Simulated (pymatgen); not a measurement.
# MnO seen with X-rays and with neutrons

Manganosite (MnO), cubic, space group Fm3̄m (No. 225); a = 4.446 Å. Both patterns were computed from this one structure by kinematic theory, for Cu Kα₁ radiation (1.5406 Å) and neutrons of 1.225 Å (nuclear scattering alone). The axis d doesn’t depend on the wavelength, so lines of the same planes stand at the same place.

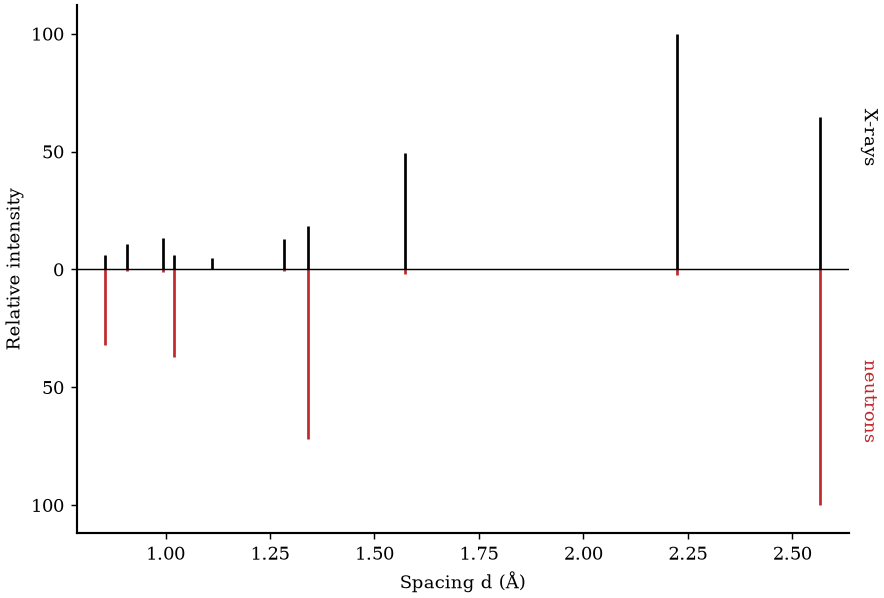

In the range that both cover, (200) (d = 2.223 Å) is the strongest line with X-rays and (111) (d = 2.567 Å) with neutrons. (311) goes from 18 % with X-rays to 72 % with neutrons. (200) goes from 100 % with X-rays to 2 % with neutrons. X-rays scatter from electrons, so Mn with 25 of them outweighs O with 8, and the atoms' scattering falls off towards small d. Neutrons scatter from nuclei, without such a fall-off, and with scattering lengths that have nothing to do with the number of electrons: −3.7 fm for Mn and 5.8 fm for O. The negative sign of Mn means a phase opposite to that of the other nuclei. The X-ray pattern was computed with B factors of 1.5 to 1.6 Å², the neutron pattern with B factors of 0.8 to 1.2 Å². Both patterns are scaled to their strongest line in the range shown; lines under about 0.5 % are missing.

What the underlying runs cost (pymatgen, MnO), all on 1 thread of Arm Neoverse N1, shared host:

| run | wall time |
| --- | --- |
| X-ray powder pattern | 2.4 s |
| neutron powder pattern | 2.5 s |
